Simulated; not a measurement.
# Run report: Cu$_{2}$F$_{2}$ (charge −1), single-point calculation

- system: Cu$_{2}$F$_{2}$, charge −1, multiplicity 2
- method: UKS revPBE0-d3bj/cc-pVTZ-DK

Some settings of this run were made unusual or wrong on purpose. The geometry comes from this level: PBE0-D4/def2-SVPD. Figures and captions count atoms from 1; the log counts them from 0 in places.

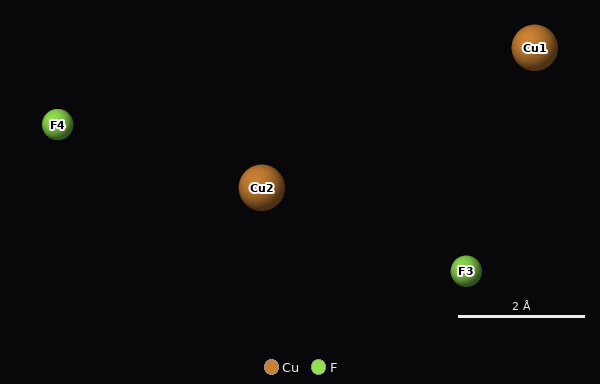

Fig. 1: The input geometry (ball-and-stick view, seen on its broad side; atoms are numbered from 1 in the order of the input).

**The input**
```yaml
crystal:
  periodic: [false, false, false]
  atoms:
    - {symbol: Cu, position_ang: [3.395146, -1.499722, -0.174578]}
    - {symbol: Cu, position_ang: [-1.047496, 0.567407, 0.052563]}
    - {symbol: F, position_ang: [-0.094422, -2.833474, 0.042351]}
    - {symbol: F, position_ang: [-2.253209, 3.765790, 0.079663]}
basis:
  gaussian: {orbitals: cc-pVTZ-DK}
total_charge: -1
magnetization: {spin_polarized: true, initial_magnetization: 1}
hamiltonian: {xc: {name: revPBE0}, dispersion: d3bj}
output: {forces: true}
```

Run on 4 threads of Arm Neoverse V2, 23 GiB of memory available, shared host.

Run as:
```bash
dft run in.yaml --threads 4 --pin off --events-out ev --progress --plain --max-ram 3916MiB
```

**Output**
```
Functional definition: revPBE0
  name "revPBE0"
  cite "Zhang & Yang, Phys. Rev. Lett. 80, 890 (1998) doi:10.1103/PhysRevLett.80.890"
  cite "Adamo & Barone, J. Chem. Phys. 110, 6158 (1999) doi:10.1063/1.478522"
  cite "Perdew, Burke & Ernzerhof, Phys. Rev. Lett. 77, 3865 (1996) doi:10.1103/PhysRevLett.77.3865"
  parameter a = 0.25
  parameter kappa = 1.245
  parameter beta = 0.06672455060314922
  exchange = (1 - a)*pbe_x(kappa = kappa, mu = beta*pi^2/3) + a*exact_x
  correlation = pbe_c(beta = beta)
1456 factors; their error is unknown
mean field evaluation 1: about -95482.2812 eV, gradient 3.3e1 eV
mean field evaluation 2: about -94993.0434 eV, gradient 2.2e2 eV
mean field evaluation 4: about -95428.1682 eV, gradient 9.0e1 eV
mean field evaluation 8: about -95486.7711 eV, gradient 6.1e0 eV
mean field evaluation 16: about -95487.0499 eV, gradient 9.2e-1 eV
mean field evaluation 32: about -95477.6770 eV, gradient 2.9e1 eV
mean field evaluation 64: about -95486.7633 eV, gradient 8.9e-1 eV
mean field -95487.44126746 eV, -3509.0987428667 hartree, gradient 5.8e-6 eV, S^2 1.124668; 7 other end points of the search recorded, 0 dependent functions left out
the calculation of the forces begins
reference -95487.44132174 eV, -3509.0987448617 hartree; 39, 38 occupied and 157, 158 virtual orbitals, 1456 factors
Total energy: -95487.52055272 eV, -3509.1016565465 hartree
Relativity: scalar
Atom 0 at     3.395146    -1.499722    -0.174578 Å, force    -0.289290    -0.063363     0.017369 eV/Å
Atom 1 at    -1.047496     0.567407     0.052563 Å, force    -0.043497     0.047898     0.001807 eV/Å
Atom 2 at    -0.094422    -2.833474     0.042351 Å, force     0.040305     0.785875    -0.012536 eV/Å
Atom 3 at    -2.253209     3.765790     0.079663 Å, force     0.292481    -0.770411    -0.006641 eV/Å
Dipole moment:     1.353176    -0.527942    -0.070418 e Å
```

**Outcome**

- outcome: converged
- total energy: −95487.5206 eV
- mean-field energy: −95487.4413 eV
- dispersion energy: −0.0792 eV
- ⟨S²⟩: 1.125
- SCF solution under orbital rotations: stable
- largest force (length of the vector): 0.824 eV/Å
- wall time: 56 s (CPU time 3.6 min)
- peak memory: 1.1 GiB

This input holds a deliberate fault: the coordinates are scaled as if typed in the wrong unit. The run converged all the same; its numbers are those of the faulty input and shouldn't be used. ⟨S²⟩ is 1.12 against 0.75 for a pure state: the solution is spin-contaminated.
